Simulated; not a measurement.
# Magnetic order in a calculation of GdSF

GdSF (space group P4/nmm, No. 129). Collinear spins, LDA+U. Red arrows stand for moments up, blue ones for moments down; the arrows' direction in space is only a way to draw them. Other atoms are drawn small. Thin lines mark a cell that repeats in the calculation.

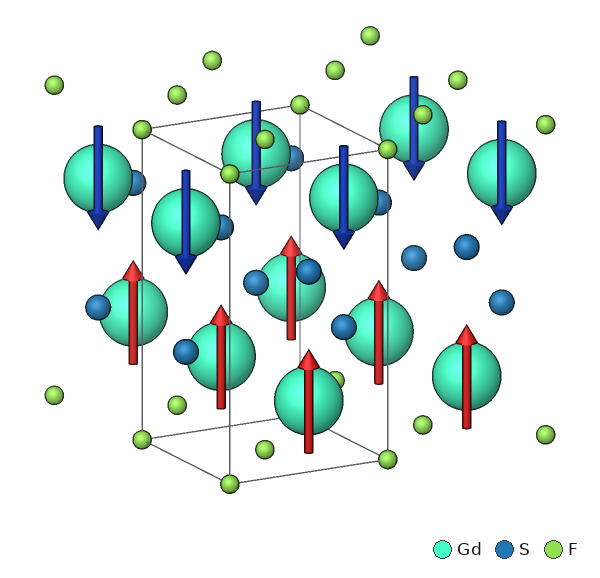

The Gd atoms carry 6.92 μB each, as the program attributes them to the atoms. Counted once each, as many moments point up as down, so the order is antiferromagnetic; the picture shows some atoms more than once. Seen from any one Gd atom, all four Gd at 3.83 Å are parallel; all four Gd at 4.15 Å are antiparallel; all four Gd at 4.59 Å are antiparallel. Whether this order is the lowest in energy takes runs of other orders to tell.

Cost of the run (SCF, LDA+U, spin-polarised, GdSF, 6 atoms, k-mesh 8×8×6, cutoff 420 eV): 25 s of wall time on 4 threads of Arm Neoverse V2, shared host.
